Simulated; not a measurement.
# Molecular dynamics of C$_{2}$H$_{9}$NSi (part 1 of 4)

C$_{2}$H$_{9}$NSi, computed with RKS r2SCAN/6-31G*.

The geometry comes from this level: PBE0-D4/def2-TZVP. Figures and captions count atoms from 1; the log counts them from 0 in places.

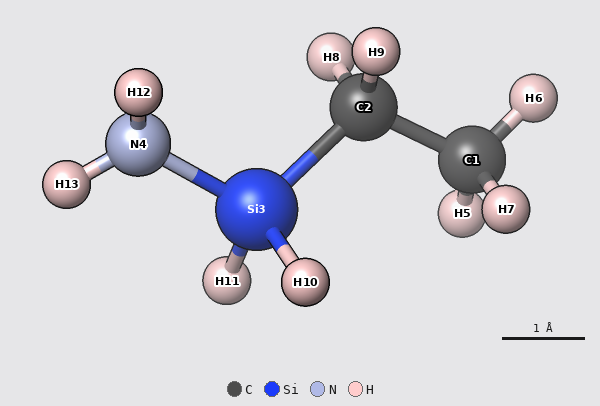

*The structure as given in the input (ball-and-stick view, seen at a tilt; atoms are numbered from 1 in the order of the input).*

**Input**
```yaml
crystal:
  periodic: [false, false, false]
  atoms:
    - {symbol: C, position_ang: [-1.322229, 1.330385, -0.520874]}
    - {symbol: C, position_ang: [-0.660039, 0.345609, 0.438443]}
    - {symbol: Si, position_ang: [0.768147, -0.585501, -0.331811]}
    - {symbol: N, position_ang: [1.481648, -1.646206, 0.824302]}
    - {symbol: H, position_ang: [-1.733547, 0.819424, -1.395690]}
    - {symbol: H, position_ang: [-2.143220, 1.870690, -0.042990]}
    - {symbol: H, position_ang: [-0.608909, 2.074000, -0.886144]}
    - {symbol: H, position_ang: [-1.385229, -0.387199, 0.806955]}
    - {symbol: H, position_ang: [-0.287041, 0.873738, 1.324314]}
    - {symbol: H, position_ang: [1.703703, 0.431085, -0.911502]}
    - {symbol: H, position_ang: [0.307877, -1.446852, -1.456757]}
    - {symbol: H, position_ang: [1.890447, -1.272924, 1.666352]}
    - {symbol: H, position_ang: [2.008793, -2.440948, 0.500204]}
basis:
  gaussian: {orbitals: "6-31G*"}
hamiltonian: {xc: {name: r2SCAN}}
md: {timestep: 1 fs, n_steps: 50, ensemble: nvt_nose_hoover, temperature: 1000, initial_velocities: maxwell_boltzmann, seed: 584}
```

Run on 4 threads of Arm Neoverse V1, 23 GiB of memory available, shared host.

Command:
```bash
dft run in.yaml --threads 4 --pin off --events-out ev --progress --plain --max-ram 10444MiB
```

**Log**
```
Functional definition: r2SCAN
  name "r2SCAN"
  cite "Furness, Kaplan, Ning, Perdew & Sun, J. Phys. Chem. Lett. 11, 8208 (2020) doi:10.1021/acs.jpclett.0c02405"
  cite "Furness, Kaplan, Ning, Perdew & Sun, J. Phys. Chem. Lett. 11, 9248 (2020) doi:10.1021/acs.jpclett.0c03077"
  parent r2scan
  parameter k0 = 0.174
  parameter k1 = 0.065
  parameter a1 = 4.9479
  exchange = r2scan_x(k0 = k0, k1 = k1, a1 = a1)
  correlation = r2scan_c
1124 factors; their error is unknown
mean field evaluation 1: about -11574.4991 eV, gradient 7.2e1 eV
mean field evaluation 2: about -11560.9673 eV, gradient 1.0e2 eV
mean field evaluation 4: about -11585.4438 eV, gradient 5.7e0 eV
mean field evaluation 8: about -11585.5187 eV, gradient 9.0e-2 eV
mean field evaluation 16: about -11585.4382 eV, gradient 9.6e-5 eV
mean field -11585.43822953 eV, -425.7570020431 hartree, gradient 6.2e-6 eV, S^2 0.000000; 0 other end points of the search recorded, 0 dependent functions left out
the calculation of the forces begins
reference -11585.43823847 eV, -425.7570023715 hartree; 21, 21 occupied and 61, 61 virtual orbitals, 1124 factors
md step     0: t =     0.00 fs  T =  1000.0 K  F+E_penalty+E_count = -11585.43822953 eV  E_kin = 1.421860 eV  conserved = -11584.01636954 eV  (27 SCF iters)
these checks for a lower state are left out or cut short: starts, cluster_reference, orbital_swaps, neighbouring_geometries, increment
1124 factors; their error is unknown
mean field -11585.32413824 eV, -425.7528092657 hartree, gradient 1.4e-5 eV, S^2 0.000000; 0 other end points of the search recorded, 0 dependent functions left out
the calculation of the forces begins
reference -11585.32414721 eV, -425.7528095952 hartree; 21, 21 occupied and 61, 61 virtual orbitals, 1124 factors
md step     1: t =     1.00 fs  T =   925.2 K  F+E_penalty+E_count = -11585.32413824 eV  E_kin = 1.315510 eV  conserved = -11584.00863024 eV  (28 SCF iters)
[... from here on the SCF iterations and repeated set-up lines of each step are left out, up to the last step ...]
md step     2: t =     2.00 fs  T =   736.5 K  F+E_penalty+E_count = -11585.04392039 eV  E_kin = 1.047204 eV  conserved = -11583.99674083 eV  (28 SCF iters)
md step     3: t =     3.00 fs  T =   553.6 K  F+E_penalty+E_count = -11584.77634301 eV  E_kin = 0.787076 eV  conserved = -11583.98935540 eV  (29 SCF iters)
md step     4: t =     4.00 fs  T =   457.1 K  F+E_penalty+E_count = -11584.63853051 eV  E_kin = 0.649972 eV  conserved = -11583.98876014 eV  (28 SCF iters)
md step     5: t =     5.00 fs  T =   455.2 K  F+E_penalty+E_count = -11584.64101891 eV  E_kin = 0.647191 eV  conserved = -11583.99420119 eV  (29 SCF iters)
md step     6: t =     6.00 fs  T =   492.4 K  F+E_penalty+E_count = -11584.70120210 eV  E_kin = 0.700181 eV  conserved = -11584.00164704 eV  (29 SCF iters)
md step     7: t =     7.00 fs  T =   501.8 K  F+E_penalty+E_count = -11584.71503041 eV  E_kin = 0.713528 eV  conserved = -11584.00246593 eV  (29 SCF iters)
md step     8: t =     8.00 fs  T =   486.2 K  F+E_penalty+E_count = -11584.68404363 eV  E_kin = 0.691344 eV  conserved = -11583.99406806 eV  (28 SCF iters)
md step     9: t =     9.00 fs  T =   517.6 K  F+E_penalty+E_count = -11584.72848054 eV  E_kin = 0.736012 eV  conserved = -11583.99432139 eV  (29 SCF iters)
md step    10: t =    10.00 fs  T =   589.7 K  F+E_penalty+E_count = -11584.84329053 eV  E_kin = 0.838542 eV  conserved = -11584.00721342 eV  (29 SCF iters)
md step    11: t =    11.00 fs  T =   601.0 K  F+E_penalty+E_count = -11584.85897921 eV  E_kin = 0.854501 eV  conserved = -11584.00767037 eV  (29 SCF iters)
md step    12: t =    12.00 fs  T =   538.1 K  F+E_penalty+E_count = -11584.75839310 eV  E_kin = 0.765062 eV  conserved = -11583.99728520 eV  (29 SCF iters)
md step    13: t =    13.00 fs  T =   486.1 K  F+E_penalty+E_count = -11584.67911329 eV  E_kin = 0.691096 eV  conserved = -11583.99272442 eV  (29 SCF iters)
md step    14: t =    14.00 fs  T =   494.2 K  F+E_penalty+E_count = -11584.69179969 eV  E_kin = 0.702673 eV  conserved = -11583.99462763 eV  (29 SCF iters)
md step    15: t =    15.00 fs  T =   547.0 K  F+E_penalty+E_count = -11584.76897865 eV  E_kin = 0.777750 eV  conserved = -11583.99764786 eV  (29 SCF iters)
md step    16: t =    16.00 fs  T =   607.0 K  F+E_penalty+E_count = -11584.85644480 eV  E_kin = 0.863038 eV  conserved = -11584.00091931 eV  (29 SCF iters)
md step    17: t =    17.00 fs  T =   634.5 K  F+E_penalty+E_count = -11584.89752112 eV  E_kin = 0.902130 eV  conserved = -11584.00415192 eV  (28 SCF iters)
md step    18: t =    18.00 fs  T =   602.6 K  F+E_penalty+E_count = -11584.84916167 eV  E_kin = 0.856774 eV  conserved = -11584.00245904 eV  (29 SCF iters)
md step    19: t =    19.00 fs  T =   542.9 K  F+E_penalty+E_count = -11584.75321924 eV  E_kin = 0.771953 eV  conserved = -11583.99261798 eV  (29 SCF iters)
md step    20: t =    20.00 fs  T =   547.2 K  F+E_penalty+E_count = -11584.75538400 eV  E_kin = 0.778043 eV  conserved = -11583.98998342 eV  (29 SCF iters)
md step    21: t =    21.00 fs  T =   632.4 K  F+E_penalty+E_count = -11584.88764200 eV  E_kin = 0.899214 eV  conserved = -11584.00254593 eV  (29 SCF iters)
md step    22: t =    22.00 fs  T =   691.9 K  F+E_penalty+E_count = -11584.97636179 eV  E_kin = 0.983789 eV  conserved = -11584.00842014 eV  (29 SCF iters)
md step    23: t =    23.00 fs  T =   658.2 K  F+E_penalty+E_count = -11584.92176590 eV  E_kin = 0.935868 eV  conserved = -11584.00357065 eV  (28 SCF iters)
md step    24: t =    24.00 fs  T =   564.0 K  F+E_penalty+E_count = -11584.78105621 eV  E_kin = 0.801948 eV  conserved = -11583.99849830 eV  (29 SCF iters)
md step    25: t =    25.00 fs  T =   465.8 K  F+E_penalty+E_count = -11584.63609378 eV  E_kin = 0.662345 eV  conserved = -11583.99465113 eV  (29 SCF iters)
md step    26: t =    26.00 fs  T =   412.9 K  F+E_penalty+E_count = -11584.55567257 eV  E_kin = 0.587120 eV  conserved = -11583.99081528 eV  (29 SCF iters)
md step    27: t =    27.00 fs  T =   440.4 K  F+E_penalty+E_count = -11584.59569176 eV  E_kin = 0.626244 eV  conserved = -11583.99310674 eV  (29 SCF iters)
md step    28: t =    28.00 fs  T =   519.5 K  F+E_penalty+E_count = -11584.71694496 eV  E_kin = 0.738685 eV  conserved = -11584.00356947 eV  (29 SCF iters)
md step    29: t =    29.00 fs  T =   560.0 K  F+E_penalty+E_count = -11584.77637914 eV  E_kin = 0.796255 eV  conserved = -11584.00736715 eV  (29 SCF iters)
md step    30: t =    30.00 fs  T =   536.3 K  F+E_penalty+E_count = -11584.73064644 eV  E_kin = 0.762604 eV  conserved = -11583.99732401 eV  (29 SCF iters)
md step    31: t =    31.00 fs  T =   527.2 K  F+E_penalty+E_count = -11584.71307248 eV  E_kin = 0.749598 eV  conserved = -11583.99480774 eV  (29 SCF iters)
md step    32: t =    32.00 fs  T =   550.0 K  F+E_penalty+E_count = -11584.75307583 eV  E_kin = 0.781992 eV  conserved = -11584.00457375 eV  (29 SCF iters)
md step    33: t =    33.00 fs  T =   525.1 K  F+E_penalty+E_count = -11584.71588583 eV  E_kin = 0.746592 eV  conserved = -11584.00500956 eV  (29 SCF iters)
md step    34: t =    34.00 fs  T =   434.8 K  F+E_penalty+E_count = -11584.57776138 eV  E_kin = 0.618278 eV  conserved = -11583.99725826 eV  (29 SCF iters)
md step    35: t =    35.00 fs  T =   347.0 K  F+E_penalty+E_count = -11584.44403114 eV  E_kin = 0.493368 eV  conserved = -11583.99018088 eV  (29 SCF iters)
md step    36: t =    36.00 fs  T =   335.0 K  F+E_penalty+E_count = -11584.42281369 eV  E_kin = 0.476282 eV  conserved = -11583.98763782 eV  (29 SCF iters)
md step    37: t =    37.00 fs  T =   422.7 K  F+E_penalty+E_count = -11584.55067186 eV  E_kin = 0.600992 eV  conserved = -11583.99262803 eV  (29 SCF iters)
md step    38: t =    38.00 fs  T =   557.6 K  F+E_penalty+E_count = -11584.75013762 eV  E_kin = 0.792772 eV  conserved = -11584.00278404 eV  (29 SCF iters)
md step    39: t =    39.00 fs  T =   640.7 K  F+E_penalty+E_count = -11584.87196665 eV  E_kin = 0.910948 eV  conserved = -11584.00953940 eV  (28 SCF iters)
md step    40: t =    40.00 fs  T =   617.0 K  F+E_penalty+E_count = -11584.82947218 eV  E_kin = 0.877246 eV  conserved = -11584.00407683 eV  (29 SCF iters)
md step    41: t =    41.00 fs  T =   549.3 K  F+E_penalty+E_count = -11584.71794418 eV  E_kin = 0.781097 eV  conserved = -11583.99185877 eV  (29 SCF iters)
md step    42: t =    42.00 fs  T =   547.4 K  F+E_penalty+E_count = -11584.71348291 eV  E_kin = 0.778331 eV  conserved = -11583.99321432 eV  (29 SCF iters)
md step    43: t =    43.00 fs  T =   603.2 K  F+E_penalty+E_count = -11584.80067909 eV  E_kin = 0.857663 eV  conserved = -11584.00436099 eV  (29 SCF iters)
md step    44: t =    44.00 fs  T =   618.2 K  F+E_penalty+E_count = -11584.82057849 eV  E_kin = 0.879038 eV  conserved = -11584.00644951 eV  (29 SCF iters)
md step    45: t =    45.00 fs  T =   559.9 K  F+E_penalty+E_count = -11584.72773496 eV  E_kin = 0.796100 eV  conserved = -11584.00005490 eV  (29 SCF iters)
md step    46: t =    46.00 fs  T =   479.3 K  F+E_penalty+E_count = -11584.60404112 eV  E_kin = 0.681440 eV  conserved = -11583.99419123 eV  (29 SCF iters)
md step    47: t =    47.00 fs  T =   431.2 K  F+E_penalty+E_count = -11584.53157903 eV  E_kin = 0.613144 eV  conserved = -11583.99287711 eV  (28 SCF iters)
md step    48: t =    48.00 fs  T =   428.3 K  F+E_penalty+E_count = -11584.52693797 eV  E_kin = 0.609024 eV  conserved = -11583.99512506 eV  (29 SCF iters)
md step    49: t =    49.00 fs  T =   446.1 K  F+E_penalty+E_count = -11584.55302181 eV  E_kin = 0.634222 eV  conserved = -11583.99890584 eV  (29 SCF iters)
these checks for a lower state are left out or cut short: starts, cluster_reference, orbital_swaps, neighbouring_geometries, increment
1124 factors; their error is unknown
mean field -11584.55591689 eV, -425.7245776518 hartree, gradient 1.9e-5 eV, S^2 0.000000; 0 other end points of the search recorded, 0 dependent functions left out
the calculation of the forces begins
reference -11584.55592574 eV, -425.7245779770 hartree; 21, 21 occupied and 61, 61 virtual orbitals, 1124 factors
1124 factors; their error is unknown
mean field evaluation 416: about -11584.6400 eV, gradient 2.7e-1 eV
mean field -11584.55591689 eV, -425.7245776518 hartree, gradient 3.7e-5 eV, S^2 0.000000; 1 other end points of the search recorded, 0 dependent functions left out
the calculation of the forces begins
reference -11584.55592574 eV, -425.7245779770 hartree; 21, 21 occupied and 61, 61 virtual orbitals, 1124 factors
md step    50: t =    50.00 fs  T =   449.2 K  F+E_penalty+E_count = -11584.55591689 eV  E_kin = 0.638715 eV  conserved = -11584.00035032 eV  (28 SCF iters)
```

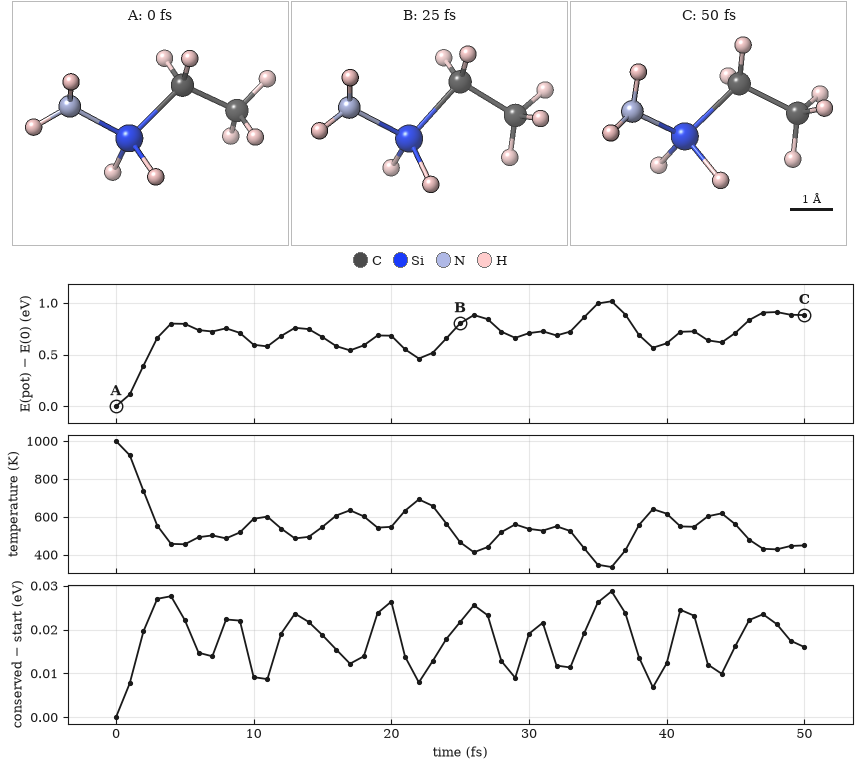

*Frames of the molecular dynamics (ball-and-stick, seen at a tilt) above the curves, on which the letters mark them.*

The trajectory kept here has 51 frames over 50 fs. The temperature starts at 1000 K, ranges from 335 to 1000 K and averages 500 K over the second half. The potential energy ends 0.882 eV above its first value. The conserved quantity stays within 0.029 eV. After an unweighted best fit of the last frame on the first, the root-mean-square displacement is 0.59 Å.

```
Total energy: -11584.55592574 eV, -425.7245779770 hartree
Atom 0 at    -1.067892     1.503291    -0.469056 Å, force    -0.057669    -1.978887    -1.174834 eV/Å
Atom 1 at    -0.775350     0.246457     0.443858 Å, force    -0.132277     0.584338    -0.473550 eV/Å
Atom 2 at     0.628376    -0.736424    -0.327465 Å, force    -1.413290    -0.424615    -2.513734 eV/Å
Atom 3 at     1.659636    -1.451442     0.777555 Å, force     2.260829    -0.341269     2.555480 eV/Å
Atom 4 at    -0.790546     1.276428    -1.554431 Å, force    -0.368064     0.533209     1.264034 eV/Å
Atom 5 at    -2.124586     1.633515    -0.420337 Å, force    -1.216267     0.240372    -0.310277 eV/Å
Atom 6 at    -0.686447     2.459989    -0.177367 Å, force     1.044783     0.418992     0.411217 eV/Å
Atom 7 at    -1.611826    -0.466383     0.291532 Å, force    -0.124422     0.557995     0.675699 eV/Å
Atom 8 at    -0.690692     0.606643     1.492601 Å, force    -0.070649    -0.683756    -0.371261 eV/Å
Atom 9 at     1.173772     0.290181    -1.257249 Å, force     0.603867    -0.166573    -0.165021 eV/Å
Atom 10 at     0.022025    -1.927660    -1.338171 Å, force     0.614056     1.557107     1.256581 eV/Å
Atom 11 at     1.544913    -1.140897     1.760878 Å, force    -0.076063    -0.280314    -0.850884 eV/Å
Atom 12 at     2.680708    -1.591003     0.653837 Å, force    -1.064835    -0.016599    -0.303451 eV/Å
Dipole moment:     0.177474     0.188774     0.375677 e Å
```

**Trajectory as extended XYZ (Å, eV, eV/Å), 51 frames, from step=0 to step=50**
```
13
Properties=species:S:1:pos:R:3:forces:R:3 step=0 time_fs=0.0 energy=-11585.43823 temperature=1000.0
C    -1.3222    1.3304   -0.5209   -0.0380   0.0672  -0.0534
C    -0.6600    0.3456    0.4384    0.0512  -0.0671   0.0454
Si    0.7681   -0.5855   -0.3318    0.0560   0.0836  -0.1994
N     1.4816   -1.6462    0.8243   -0.1429  -0.1564   0.1041
H    -1.7335    0.8194   -1.3957   -0.0566  -0.0750  -0.1149
H    -2.1432    1.8707   -0.0430   -0.1247   0.0814   0.0664
H    -0.6089    2.0740   -0.8861    0.0959   0.1009  -0.0445
H    -1.3852   -0.3872    0.8070   -0.1127  -0.0826   0.0595
H    -0.2870    0.8737    1.3243    0.0161   0.0891   0.1326
H     1.7037    0.4311   -0.9115    0.0242   0.0834  -0.0758
H     0.3079   -1.4469   -1.4568   -0.0162  -0.0317  -0.0454
H     1.8904   -1.2729    1.6664    0.1116   0.0931   0.1944
H     2.0088   -2.4409    0.5002    0.1362  -0.1859  -0.0690
13
Properties=species:S:1:pos:R:3:forces:R:3 step=1 time_fs=1.0 energy=-11585.32414 temperature=925.2
C    -1.3193    1.3270   -0.5193    0.3036   1.5433   0.2275
C    -0.6571    0.3505    0.4426   -1.0209  -1.0155   0.2946
Si    0.7683   -0.5903   -0.3286   -0.5455  -0.1342  -1.1922
N     1.4778   -1.6394    0.8165    0.7129  -0.8101   0.6026
H    -1.6774    0.8080   -1.3993   -0.3234  -0.1309  -0.3898
H    -2.1676    1.8973   -0.0495    0.5410  -0.5633  -0.3578
H    -0.5884    2.1073   -0.8728   -0.5041  -0.5848   0.2135
H    -1.4455   -0.4035    0.7737    0.9217   0.7409  -0.0748
H    -0.2847    0.8708    1.3328   -0.0971   0.0043   0.1891
H     1.6415    0.4661   -0.9285    0.1851   0.0122  -0.0699
H     0.3016   -1.4967   -1.4933    0.2383   0.5266   0.6492
H     1.9020   -1.2766    1.6596   -0.1315   0.2886   0.1621
H     2.0522   -2.4302    0.5320   -0.2802   0.1228  -0.2543
```

Time and hardware: the run behind this (13 atoms in its input) took 75 s on 4 threads of Arm Neoverse V1. The machine was shared with other jobs. The program was a development build.
